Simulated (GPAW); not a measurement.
**TiB2: convergence and level of theory in optics**

How far do the settings move the optical read-outs of TiB2?

Method: DFT, PBE, plane-wave PAW (GPAW data sets), scalar-relativistic, RPA, optical limit, in GPAW 26.7.0.

## 1. The structure

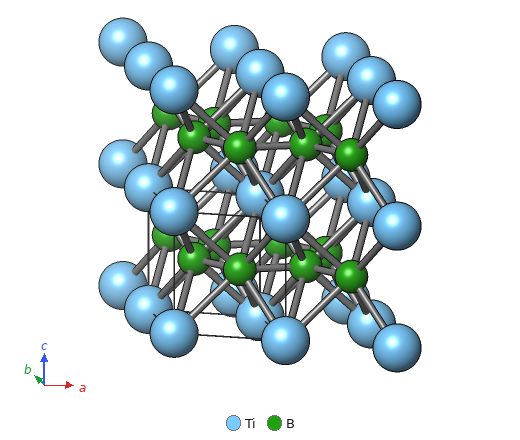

The cell as given, slightly off an axis (titanium blue, boron green). 2×2×2 cells are drawn. Some periodic images of atoms are drawn too.

## 2. Ground state

First the ground state: is it a metal or has it a gap?

This step: DFT, PBE, plane-wave PAW (GPAW data sets), scalar-relativistic, ground state (GPAW 26.7.0).

gs.py reads:

```python
from ase import Atoms
from ase.dft.bandgap import bandgap
from gpaw import GPAW, PW, FermiDirac

atoms = Atoms(['Ti', 'B', 'B'],
              cell=[[3.029199999975, 0.000000000000, 0.000000000000],
                    [-1.514599999987, 2.623364153122, 0.000000000000],
                    [0.000000000000, 0.000000000000, 3.228400000000]],
              scaled_positions=[[0.000000000000, 0.000000000000, 0.000000000000],
                                [0.666666666667, 0.333333333333, 0.500000000000],
                                [0.333333333333, 0.666666666667, 0.500000000000]],
              pbc=[True, True, True])
atoms.calc = GPAW(mode=PW(400), xc='PBE', kpts={'size': (9, 9, 7), 'gamma': True},
                  occupations=FermiDirac(0.05), maxiter=150, txt='gs.txt')
print('energy (eV)', atoms.get_potential_energy())
print('Fermi level (eV)', atoms.calc.get_fermi_level())
print('valence electrons', atoms.calc.get_number_of_electrons())
print('gap (eV)', bandgap(atoms.calc, output=None)[0])
print('direct gap (eV)', bandgap(atoms.calc, direct=True, output=None)[0])
atoms.calc.write('gs.gpw')
```

On the command line:

```console
OMP_NUM_THREADS=1 python gs.py
```

Numbers of over 12 decimals in the logs are rounded to 6 here.

What it wrote:

```text
__  _  _
 | _ |_)|_||  |
 |__||  | ||/\| - 26.7.0

Versions:
  Python: 3.12.14
  ASE:    3.29.0
  Numpy:  2.5.5
  Scipy:  1.18.1
  Libxc:  7.0.0

Input parameters:
  mode=PW(ecut=400.0),
  kpts=MonkhorstPack(size=(9, 9, 7), gamma=True),
  maxiter=150,
  occupations=Occupations(name='fermi-dirac', width=0.05, fixmagmom=False),
  xc=XC(name='PBE')

Diagonalizing LCAO Hamiltonian
Converting LCAO to pw mode

         B  B

[...]
| band index |      eig [eV] | occ [0-2] |
|          0 |       -45.456 |     2.000 |
|          1 |       -21.823 |     2.000 |
|          2 |       -21.503 |     2.000 |
[...]
|         13 |        17.239 |     0.000 |
|         14 |        17.239 |     0.000 |

No gap
No difference between direct/indirect transitions

--- standard output ---
energy (eV) -23.133758
Fermi level (eV) 11.513739
valence electrons 18.0
gap (eV) 0.0
direct gap (eV) 0.0
[key lines of the parts left out:]
Converged in 9 steps
Free energy:     -23.134769
dipole moment: (-4.823713, -8.354916, -10.281840)  # |e|*Ang
```

Run time: 7.7 s. Hardware: 1 thread of Arm Neoverse V1, shared host; peak memory 0.13 GiB.

Read-outs, printed or worked out from the files:

| Property | Result |
| --- | --- |
| energy | -23.13 eV |
| Fermi energy | 11.51 eV |
| electrons | 18 |

There are states at the Fermi level within the smearing, so the occupations stay smeared and the carriers get a Drude term.

## 3. Bands for the response

The response needs many more empty bands than the density does.

This step: DFT, PBE, plane-wave PAW (GPAW data sets), scalar-relativistic, bands at fixed density (GPAW 26.7.0).

nscf.py reads:

```python
from ase.dft.bandgap import bandgap
from gpaw import GPAW, FermiDirac

calc = GPAW('gs.gpw').fixed_density(kpts={'size': (18, 18, 18), 'gamma': True}, nbands=31, convergence={'bands': 25},
                                    occupations=FermiDirac(0.05), txt='nscf.txt')
print('gap (eV)', bandgap(calc, output=None)[0])
print('direct gap (eV)', bandgap(calc, direct=True, output=None)[0])
print('top band over the Fermi level (eV)', min(calc.get_eigenvalues(kpt=k)[24] for k in range(len(calc.get_ibz_k_points()))) - calc.get_fermi_level())
calc.write('full.gpw', mode='all')
```

On the command line:

```console
OMP_NUM_THREADS=1 python nscf.py
```

What it wrote:

```text
Diagonalizing LCAO Hamiltonian
Converting LCAO to pw mode
convergence criteria:
- Maximum integral of absolute [eigenst]ate change: 4e-08 eV^2 / valence electron
maximum number of iterations: 150

SCF iterations
|iter     |      energy | eigst |  dens |
|iter:   1||             | +1.97 |       |
|iter:   2||             | -0.04 |       |
|iter:   3||             | -1.83 |       |
|iter:   4||             | -3.57 |       |
|iter:   5||             | -5.20 |       |
|iter:   6||             | -6.92 |       |
|iter:   7||             | -7.88c|       |
SCF steps: 7
  __  _  _
 | _ |_)|_||  |
 |__||  | ||/\| - 26.7.0

Versions:
  Python: 3.12.14
  ASE:    3.29.0
  Numpy:  2.5.5
  Scipy:  1.18.1
  Libxc:  7.0.0

Input parameters:
  mode=PW(ecut=400.0),
  convergence={'bands': 25},
  gpts=array([14, 14, 15]),
  kpts=MonkhorstPack(size=(18, 18, 18), gamma=True),
  maxiter=150,
  nbands=31,
  occupations=Occupations(name='fermi-dirac', width=0.05, fixmagmom=False),
  parallel={},
  xc=XC(name='PBE')

--- standard output ---
gap (eV) 0.0
direct gap (eV) 0.0
top band over the Fermi level (eV) 24.932500
```

Elapsed: 67 s, on 1 thread; peak memory 0.27 GiB.

## 4. Dielectric function, RPA

Local fields let the induced charge screen the field inside the cell, which as a rule lowers ε, most along directions where the density is uneven.

This step: DFT, PBE, plane-wave PAW (GPAW data sets), scalar-relativistic, RPA, optical limit (GPAW 26.7.0).

df.py reads:

```python
from gpaw.response.df import DielectricFunction

df = DielectricFunction('full.gpw', frequencies={'type': 'nonlinear', 'domega0': 0.03, 'omega2': 8},
                        ecut=80,
                        eta=0.1,
                        nbands=25,
                        rate=0.1,
                        txt='df.txt')
for direction in ['x', 'z']:
    df.get_dielectric_function(xc='RPA', direction=direction, filename=f'df_{direction}.csv')
```

On the command line:

```console
OMP_NUM_THREADS=1 python df.py
```

What it wrote:

```text
Using integrator: PointIntegrator
NonLinearFrequencyDescriptor(from 0.000 to 87.150 eV, 528 points)
Nonperiodic BCs:  [False False False]
Using integrator: PointIntegrator
NonLinearFrequencyDescriptor(from 0.000 to 87.150 eV, 528 points)
Nonperiodic BCs:  [False False False]
Using integrator: PointIntegrator

Calculating chi0 body with:
    Ground state adapter containing:
    Number of spins: 1
    Number of kpoints: 5832
    Number of irreducible kpoints: 370
    Number of completely occupied states: 6
    Number of partially occupied states: 12

[...]
Integral kind: spectral function wings

Calculating drude chi0 with:
    Number of frequency points:528
    Plasma frequency decay rate: 0.1 eV

    Ground state adapter containing:
    Number of spins: 1
    Number of kpoints: 5832
    Number of irreducible kpoints: 370
    Number of completely occupied states: 6
    Number of partially occupied states: 12

Symmetries of q_c:
    Direct symmetries (Uq -> q): 24
    Indirect symmetries (TUq -> q): 0
In total 24 allowed symmetries.

370 groups of equivalent kpoints. 93.655693% reduction.

Integral kind: intraband
Plasma frequency:
[[3.09+0.j 0.  -0.j 0.  +0.j]
 [0.  -0.j 3.09+0.j 0.  +0.j]
 [0.  +0.j 0.  +0.j 2.55-0.j]]
```

Wall time 22 s (1 thread); peak memory 0.3 GiB.

The Im ε has structure finer than the step of the table below, so its rows give means over 1 eV, whole bins alone (the curve runs from 0.305 to 19.9 eV). Peaks (eV: height): E ∥ z 0.6: 45.6.

Sum at mesh points, not converged in k. Table of Im ε by photon energy; means over each step:

```csv
photon energy (eV),E ∥ x,E ∥ z
1,36.4,33.1
2,20.3,22.2
3,12.2,13.8
4,9.04,11.0
5,6.43,10.4
6,6.99,7.63
7,6.05,6.33
8,7.60,9.68
9,5.62,4.61
10,5.43,2.50
11,4.92,2.99
12,4.83,3.13
13,2.95,2.29
14,2.12,1.43
15,1.54,1.18
16,1.19,0.974
17,0.883,0.763
18,0.705,0.695
19,0.620,0.729
```

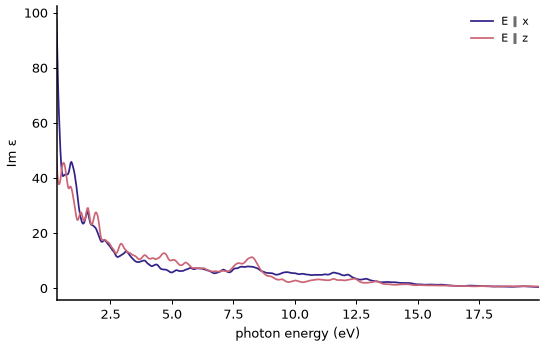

Im ε against photon energy.

## 5. Tetrahedron sum

Tetrahedron integration interpolates energies linearly between mesh points.

Edit df.py of step 4 so:

```diff
@@ -6,5 +6,6 @@
                         nbands=25,
+                        integrationmode='tetrahedron integration',
                         rate=0.1,
                         txt='df.txt')
-for direction in ['x', 'z']:
+for direction in ['x']:
     df.get_dielectric_function(xc='RPA', direction=direction, filename=f'df_{direction}.csv')
```

On the command line:

```console
OMP_NUM_THREADS=1 python df.py
```

What it wrote:

```text
Using integrator: TetrahedronIntegrator
NonLinearFrequencyDescriptor(from 0.000 to 87.150 eV, 528 points)
Nonperiodic BCs:  [False False False]
Using integrator: TetrahedronIntegrator
NonLinearFrequencyDescriptor(from 0.000 to 87.150 eV, 528 points)
Nonperiodic BCs:  [False False False]
Using integrator: TetrahedronIntegrator

Calculating chi0 body with:
    Ground state adapter containing:
    Number of spins: 1
    Number of kpoints: 5832
    Number of irreducible kpoints: 370
    Number of completely occupied states: 6
    Number of partially occupied states: 12

[...]
In total 24 allowed symmetries.

370 groups of equivalent kpoints. 93.655693% reduction.

Calculating drude chi0 with:
    Number of frequency points:528
    Plasma frequency decay rate: 0.1 eV

    Ground state adapter containing:
    Number of spins: 1
    Number of kpoints: 5832
    Number of irreducible kpoints: 370
    Number of completely occupied states: 6
    Number of partially occupied states: 12

Symmetries of q_c:
    Direct symmetries (Uq -> q): 24
    Indirect symmetries (TUq -> q): 0
In total 24 allowed symmetries.

370 groups of equivalent kpoints. 93.655693% reduction.

Plasma frequency:
[[1.57+0.j 0.  +0.j 0.  +0.j]
 [0.  +0.j 1.57-0.j 0.  +0.j]
 [0.  +0.j 0.  +0.j 2.11+0.j]]
```

Run time: 20 s. Hardware: 1 thread; peak memory 0.31 GiB.

The tetrahedron sum gives smoother curves; where it departs from the point sum, at least one of the two isn't converged on this mesh.

The runs together. Table of Im ε by photon energy; read off at these points:

```csv
photon energy (eV),base run,tetrahedron sum
0.9,45.8,56.1
1.0,43.2,55.2
1.6,26.8,36.9
2.0,19.6,25.6
3.0,12.4,12.5
4.0,9.13,7.87
5.0,5.76,5.08
6.0,7.17,6.61
7.0,6.28,6.23
8.0,7.78,8.76
9.0,5.52,4.62
10.0,5.46,3.99
11.0,4.81,4.00
12.0,4.68,4.51
13.0,3.21,3.55
14.0,2.18,2.62
15.0,1.42,1.83
16.0,1.29,1.20
17.0,0.895,0.873
18.0,0.678,0.720
19.0,0.593,0.650
```

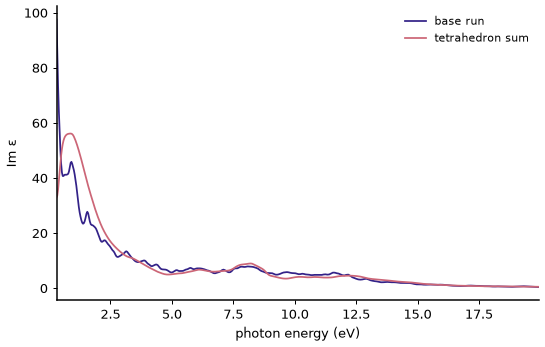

Im ε against photon energy.

## 6. Carrier damping, 0.01 eV

The Drude term's damping is changed.

Edit df.py of step 5 so:

```diff
@@ -6,4 +6,3 @@
                         nbands=25,
-                        integrationmode='tetrahedron integration',
-                        rate=0.1,
+                        rate=0.01,
                         txt='df.txt')
```

On the command line:

```console
OMP_NUM_THREADS=1 python df.py
```

What it wrote:

```text
Using integrator: PointIntegrator
NonLinearFrequencyDescriptor(from 0.000 to 87.150 eV, 528 points)
Nonperiodic BCs:  [False False False]
Using integrator: PointIntegrator
NonLinearFrequencyDescriptor(from 0.000 to 87.150 eV, 528 points)
Nonperiodic BCs:  [False False False]
Using integrator: PointIntegrator

Calculating chi0 body with:
    Ground state adapter containing:
    Number of spins: 1
    Number of kpoints: 5832
    Number of irreducible kpoints: 370
    Number of completely occupied states: 6
    Number of partially occupied states: 12

[...]
Integral kind: spectral function wings

Calculating drude chi0 with:
    Number of frequency points:528
    Plasma frequency decay rate: 0.01 eV

    Ground state adapter containing:
    Number of spins: 1
    Number of kpoints: 5832
    Number of irreducible kpoints: 370
    Number of completely occupied states: 6
    Number of partially occupied states: 12

Symmetries of q_c:
    Direct symmetries (Uq -> q): 24
    Indirect symmetries (TUq -> q): 0
In total 24 allowed symmetries.

370 groups of equivalent kpoints. 93.655693% reduction.

Integral kind: intraband
Plasma frequency:
[[3.09+0.j 0.  -0.j 0.  +0.j]
 [0.  -0.j 3.09+0.j 0.  +0.j]
 [0.  +0.j 0.  +0.j 2.55-0.j]]
```

Wall time 21 s (1 thread); peak memory 0.3 GiB.

The Im ε has structure finer than the step of the table below, so its rows give means over 1 eV, whole bins alone (the curve runs from 0.305 to 19.9 eV). Peaks (eV: height): carrier damping, 0.01 eV 0.9: 43.7.

The runs together. The Im ε by photon energy; means over each step:

```csv
photon energy (eV),base run,"carrier damping, 0.01 eV"
1,36.4,33.5
2,20.3,20.0
3,12.2,12.2
4,9.04,9.02
5,6.43,6.41
6,6.99,6.98
7,6.05,6.05
8,7.60,7.60
9,5.62,5.62
10,5.43,5.43
11,4.92,4.92
12,4.83,4.83
13,2.95,2.95
14,2.12,2.12
15,1.54,1.54
16,1.19,1.19
17,0.883,0.883
18,0.705,0.705
19,0.620,0.619
```

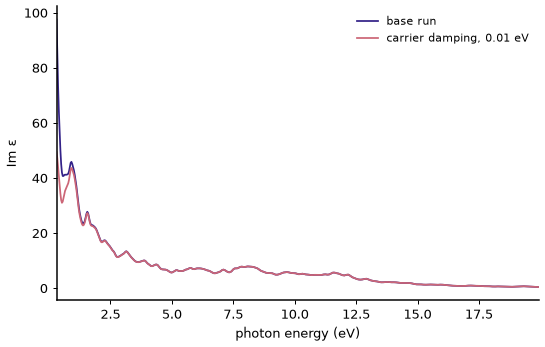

Im ε against photon energy.

## 7. ALDA kernel

The adiabatic LDA kernel adds short-range exchange and correlation to the response; in crystals it binds no excitons.

This step: DFT, PBE, plane-wave PAW (GPAW data sets), scalar-relativistic, linear-response TDDFT with the ALDA kernel, optical limit (GPAW 26.7.0).

df.py reads:

```python
from gpaw.response.df import DielectricFunction

df = DielectricFunction('full.gpw', frequencies={'type': 'nonlinear', 'domega0': 0.03, 'omega2': 8},
                        ecut=80,
                        eta=0.1,
                        nbands=25,
                        rate=0.1,
                        txt='df.txt')
for direction in ['x']:
    df.get_dielectric_function(xc='ALDA', direction=direction, filename=f'df_{direction}.csv')
```

On the command line:

```console
OMP_NUM_THREADS=1 python df.py
```

What it wrote:

```text
Using integrator: PointIntegrator
NonLinearFrequencyDescriptor(from 0.000 to 87.150 eV, 528 points)
Nonperiodic BCs:  [False False False]
Using integrator: PointIntegrator
NonLinearFrequencyDescriptor(from 0.000 to 87.150 eV, 528 points)
Nonperiodic BCs:  [False False False]
Using integrator: PointIntegrator

Calculating chi0 body with:
    Ground state adapter containing:
    Number of spins: 1
    Number of kpoints: 5832
    Number of irreducible kpoints: 370
    Number of completely occupied states: 6
    Number of partially occupied states: 12

[...]
Integral kind: spectral function wings

Calculating drude chi0 with:
    Number of frequency points:528
    Plasma frequency decay rate: 0.1 eV

    Ground state adapter containing:
    Number of spins: 1
    Number of kpoints: 5832
    Number of irreducible kpoints: 370
    Number of completely occupied states: 6
    Number of partially occupied states: 12

Symmetries of q_c:
    Direct symmetries (Uq -> q): 24
    Indirect symmetries (TUq -> q): 0
In total 24 allowed symmetries.

370 groups of equivalent kpoints. 93.655693% reduction.

Integral kind: intraband
Plasma frequency:
[[3.09+0.j 0.  -0.j 0.  +0.j]
 [0.  -0.j 3.09+0.j 0.  +0.j]
 [0.  +0.j 0.  +0.j 2.55-0.j]]
```

The job ended after 23 s (1 thread; peak memory 0.53 GiB).

The runs together. The Im ε by photon energy; read off at these points:

```csv
photon energy (eV),base run,ALDA kernel
1.0,43.2,43.4
1.6,26.8,27.0
2.0,19.6,19.8
3.0,12.4,12.6
4.0,9.13,9.31
5.0,5.76,5.96
6.0,7.17,7.49
7.0,6.28,6.48
8.0,7.78,7.97
9.0,5.52,5.60
10.0,5.46,5.68
11.0,4.81,5.07
12.0,4.68,4.73
13.0,3.21,3.14
14.0,2.18,2.16
15.0,1.42,1.37
16.0,1.29,1.23
17.0,0.895,0.874
18.0,0.678,0.640
19.0,0.593,0.576
```

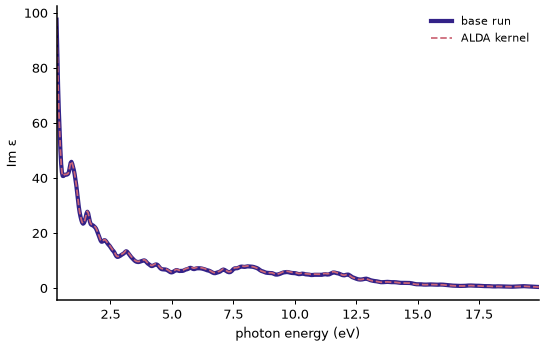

Im ε, plotted against photon energy.

The most distinct maxima of the Im ε (base run) lie at 0.91 and 1.56 eV, the highest at 0.911 eV. 

## 8. Fewer bands

How many empty bands does the window need?

This step: DFT, PBE, plane-wave PAW (GPAW data sets), scalar-relativistic, RPA, optical limit (GPAW 26.7.0).

df.py reads:

```python
from gpaw.response.df import DielectricFunction

df = DielectricFunction('full.gpw', frequencies={'type': 'nonlinear', 'domega0': 0.03, 'omega2': 8},
                        ecut=80,
                        eta=0.1,
                        nbands=14,
                        rate=0.1,
                        txt='df.txt')
for direction in ['x']:
    df.get_dielectric_function(xc='RPA', direction=direction, filename=f'df_{direction}.csv')
```

On the command line:

```console
OMP_NUM_THREADS=1 python df.py
```

What it wrote:

```text
Using integrator: PointIntegrator
NonLinearFrequencyDescriptor(from 0.000 to 64.819 eV, 497 points)
Nonperiodic BCs:  [False False False]
Using integrator: PointIntegrator
NonLinearFrequencyDescriptor(from 0.000 to 64.819 eV, 497 points)
Nonperiodic BCs:  [False False False]
Using integrator: PointIntegrator

Calculating chi0 body with:
    Ground state adapter containing:
    Number of spins: 1
    Number of kpoints: 5832
    Number of irreducible kpoints: 370
    Number of completely occupied states: 6
    Number of partially occupied states: 12

[...]
Integral kind: spectral function wings

Calculating drude chi0 with:
    Number of frequency points:497
    Plasma frequency decay rate: 0.1 eV

    Ground state adapter containing:
    Number of spins: 1
    Number of kpoints: 5832
    Number of irreducible kpoints: 370
    Number of completely occupied states: 6
    Number of partially occupied states: 12

Symmetries of q_c:
    Direct symmetries (Uq -> q): 24
    Indirect symmetries (TUq -> q): 0
In total 24 allowed symmetries.

370 groups of equivalent kpoints. 93.655693% reduction.

Integral kind: intraband
Plasma frequency:
[[3.09+0.j 0.  -0.j 0.  +0.j]
 [0.  -0.j 3.09+0.j 0.  +0.j]
 [0.  +0.j 0.  +0.j 2.55-0.j]]
```

It took 15 s on 1 thread; peak memory 0.29 GiB.

The runs together. The Im ε by photon energy; read off at these points:

```csv
photon energy (eV),base run,fewer bands
0.9,45.8,45.8
1.6,26.8,26.8
2.0,19.6,19.6
4.0,9.13,9.15
6.0,7.17,7.24
8.0,7.78,7.73
10.0,5.46,3.65
12.0,4.68,0.676
14.0,2.18,-
16.0,1.29,-
18.0,0.678,-
```

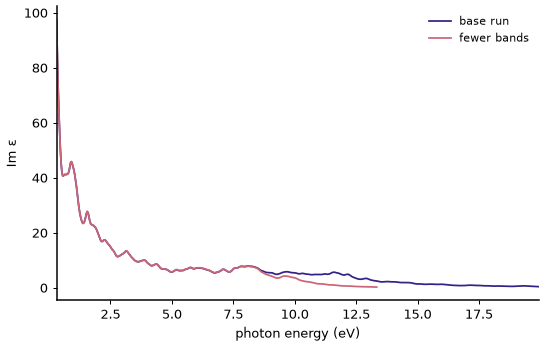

Im ε against photon energy.

## 9. What came out

The carriers' damping of 0.1 eV is typed, not computed; it shapes the response at the lowest energies. In this version of GPAW the matrix elements of the optical limit are incomplete, which can lower ε − 1 by up to a tenth where first-row anions or d states rule, and shift it by more in d metals. GPAW's carrier term has the form −ωp²/(ω + i·rate)², which damps like twice the rate and fails at low energy, so the curves leave the lowest energies out. In the base run the sum runs over mesh points 0.13 Å⁻¹ apart with no interpolation, so peaks are partly noise of the mesh, and the Drude plasma energy, a sum over the Fermi surface, isn't converged.

[Machine, clock and banner lines and Python warnings are left out of the logs.]

[Logs are printed without paths, hosts, clocks, repeated set-up lines and the standing remarks that a program may print on its own settings, such as how far it seeks lower states.]

[Hosts, paths, dates, database ids (printed as entryN), source tags and the programs' standing remarks are cut or masked in the printed files.]
